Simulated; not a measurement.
# CdCl₂ monolayer: how its atoms lie

CdCl₂ monolayer; a = 3.816 Å in the plane. The picture shows the structure after relaxing cell and atoms with PBEsol.

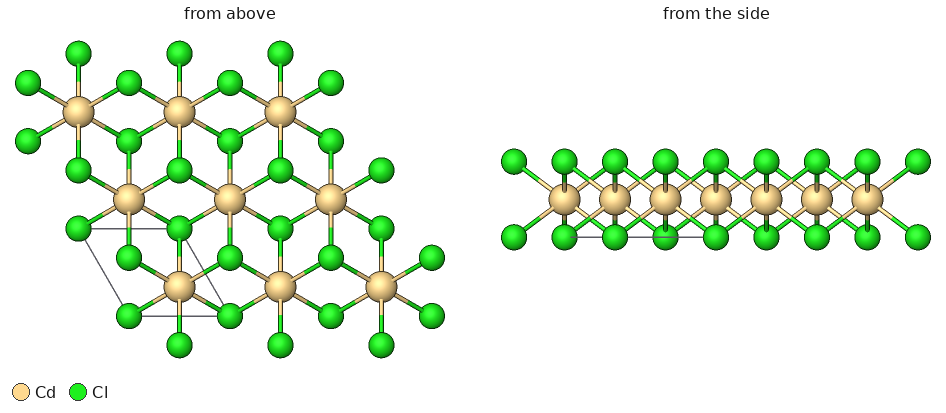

From bottom to top the planes hold Cl, Cd, Cl, and the layer measures 2.86 Å from the lowest to the highest nuclei. Each Cd has six Cl neighbours, 2.63 Å away, at the corners of an octahedron. Seen from above, the upper and lower neighbours of Cd show at different places, turned by about 60°, which tells the octahedron from a prism.

The run (cell relaxation, PBEsol, CdCl2, 3 atoms, k-mesh 10×10×1, cutoff 420 eV) took 7.8 s on 4 threads of Arm Neoverse V2, shared host.
